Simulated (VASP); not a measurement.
The electronic bands computed for ZnBr2, space group C2/m.

Level of theory: HSE06; plane waves and PAW (Zn, Br), in VASP 6.6.1. Settings: PAW datasets (Zn, Br), PAW release PBE 64, 4×4×2 k-mesh, points per path segment 8, ENCUT 400 eV, ISMEAR 0, SIGMA 0.02 eV. The two step lengths give masses within 3 % of each other, so the edges are near parabolic along x, y and z; other directions were not tested. Where a small direct gap sets a mass, a semilocal functional that makes the gap too small makes the mass too light; phonons, excitons and temperature are left out.

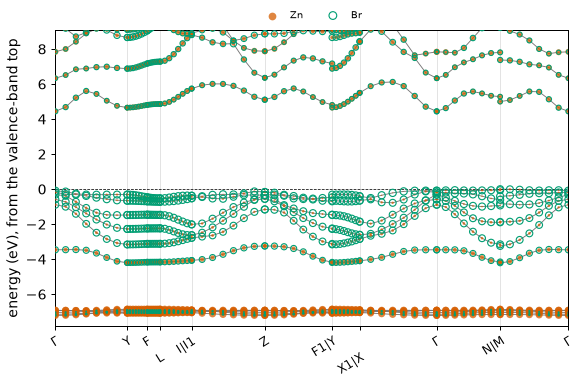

Electronic bands along the path; dots are coloured as in the legend, and their area grows with the weight.

Question: What does this show?

The 26 valence electrons fill 13 bands exactly, which allows a gap. The path shows an indirect gap of 4.44 eV (valence top at M, conduction bottom at Γ). The least direct gap is 4.54 eV.

The electronic bands at the labelled points (eV, zero at the valence-band top; v1 is the highest filled band, c1 the lowest empty one):

```csv
point,v4,v3,v2,v1,c1,c2,c3,c4
Γ,-0.58,-0.31,-0.18,-0.09,4.44,6.33,7.84,9.57
Y,-2.27,-1.48,-0.66,-0.31,4.65,6.88,8.66,9.10
F,-2.24,-1.46,-0.69,-0.46,4.81,7.17,9.04,9.34
L,-2.24,-1.47,-0.72,-0.53,4.87,7.28,9.46,9.47
I,-2.62,-2.01,-0.52,-0.37,5.74,8.81,8.90,9.80
jump to I1,-2.62,-2.01,-0.52,-0.37,5.74,8.81,8.90,9.80
Z,-0.55,-0.35,-0.33,-0.16,5.11,6.36,7.88,8.87
F1,-2.24,-1.46,-0.69,-0.46,4.81,7.17,9.04,9.34
jump to Y,-2.27,-1.48,-0.66,-0.31,4.65,6.88,8.66,9.10
X1,-2.60,-1.85,-0.65,-0.40,5.50,8.43,8.93,9.36
jump to X,-2.60,-1.85,-0.65,-0.40,5.50,8.43,8.93,9.36
Γ,-0.58,-0.31,-0.18,-0.09,4.44,6.33,7.84,9.57
N,-1.90,-0.92,-0.61,-0.06,5.28,7.81,9.59,9.91
jump to M,-1.87,-0.83,-0.41,0.00,5.00,7.38,9.24,9.29
Γ,-0.58,-0.31,-0.18,-0.09,4.44,6.33,7.84,9.57
```

Wall times in the study that this comes from, which may hold more runs than are used here (VASP, ZnBr2, 3 atoms, cutoff 400 eV), all on 4 MPI ranks of Intel Xeon 6975P-C (Granite Rapids), shared host:

| run | level | k-mesh | runs | wall time |
| --- | --- | --- | --- | --- |
| relaxation of atoms | PBEsol | 8×8×4 | 9 | 16 to 37 s each |
| SCF and bands | PBEsol | 12×12×6 | 1 | 58 s |
| SCF and bands | PBEsol | 8×8×4 | 10 | 15 to 28 s each |
| SCF and bands | PBEsol, spin-orbit | 8×8×4 | 2 | 86 s to 1.9 min each |
| DFPT phonons and dielectric response | PBEsol | 12×12×6 | 1 | 9.5 min |
| SCF | PBE | 4×4×2 | 1 | 3.2 s |
| SCF and bands | HSE06 | 4×4×2 | 1 | 3.2 min |

[Lines on the potential files, build, host, timing and source positions are cut from VASP's logs without a mark.]

[Logs are printed without paths, hosts, clocks, repeated set-up lines and the standing remarks that a program may print on its own settings, such as how far it seeks lower states.]

[Hosts, paths, dates, database ids (printed as entryN), source tags and the programs' standing remarks are cut or masked in the printed files.]

[In band tables of VASP the shares of atoms and orbitals are scaled to a sum of 1 inside the atoms' spheres.]
